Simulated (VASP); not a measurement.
# Aluminum: pressure against volume, fitted and tested on a withheld row

System: Aluminum, 1 Al in the cell, space group Fm-3m. From the study “A VASP study of Aluminum (SCAN): structure first, properties next”.

Method: SCAN; plane waves and PAW (Al) (VASP 6.6.1). Settings shared by all rows: PAW datasets (Al), PAW release PBE 64, 8×8×8 k-mesh, ENCUT 400 eV, ISMEAR 1, SIGMA 0.2 eV. The k-sampling is coarse for a metal, so the Fermi level, pressures and the shape of the cell carry errors. All values are for a static lattice at zero temperature.

Each row is one run; the cell is scaled evenly and the fractional positions agree within 0.0002.

Results; the value marked ? is withheld:

```
volume (Å³/atom)  pressure (GPa)
          15.101            6.16
          15.422            3.90
          15.744            1.85
          16.065            0.01
          16.386           -1.62
          16.708           -3.06
          17.029               ?
```

Q: Choose a law, fit it, and give the withheld pressure (volume = 17.029 Å³/atom).

**Law.** The bulk modulus is B = −dP/d ln V, and it changes with volume, so the pressure is fitted as a parabola in u = ln(V/16.065). In symbols, P = c0 + c1 u + c2 u², with pressure in GPa.

**Fit.** Least squares on 6 rows gives c0 = 0.014825, c1 = -86.5524 and c2 = 206.93.

```
volume (Å³/atom)          u  computed     fit  computed − fit
          15.101  -0.061882      6.16   6.163          -0.003
          15.422  -0.040848      3.90   3.896           0.004
          15.744  -0.020184      1.85   1.846           0.004
          16.065          0      0.01   0.015          -0.005
          16.386   0.019784     -1.62  -1.617          -0.003
          16.708   0.039245     -3.06  -3.063           0.003
```

At V = 16.065, where u = 0, the slope gives B = −dP/d ln V = 86.6 GPa. The fit crosses zero pressure at u = 1.7e-4, V = 16.07 Å³/atom.

**Prediction.** At volume = 17.029 Å³/atom, u = 0.058275, so the law predicts -4.326 GPa. The computed value is -4.33 GPa, within one unit of its last digit of the prediction. The row lies beyond the fitted rows, so this is an extrapolation. The miss is of the size of the rounding of the printed values.

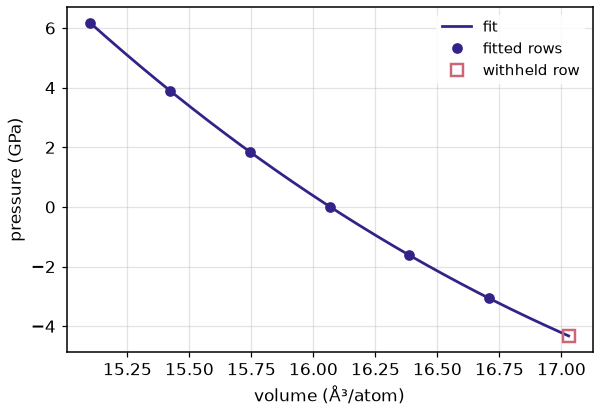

The rows, the fitted law and the withheld row.

Wall times in the study that this comes from, which may hold more runs than are used here (VASP, SCF, SCAN, Al, 1 atom, k-mesh 8×8×8, cutoff 400 eV): 7 runs, 7 to 11 s each, on 2 MPI ranks of Intel Xeon 6975P-C (Granite Rapids), shared host.

[Lines on the potential files, build, host, timing and source positions are cut from VASP's logs without a mark.]

[Logs are printed without paths, hosts, clocks, repeated set-up lines and the standing remarks that a program may print on its own settings, such as how far it seeks lower states.]

[Hosts, paths, dates, database ids (printed as entryN), source tags and the programs' standing remarks are cut or masked in the printed files.]

[A measured line is paired with the nearest computed mode of its activity, which favours agreement.]

[In band tables of VASP the shares of atoms and orbitals are scaled to a sum of 1 inside the atoms' spheres.]
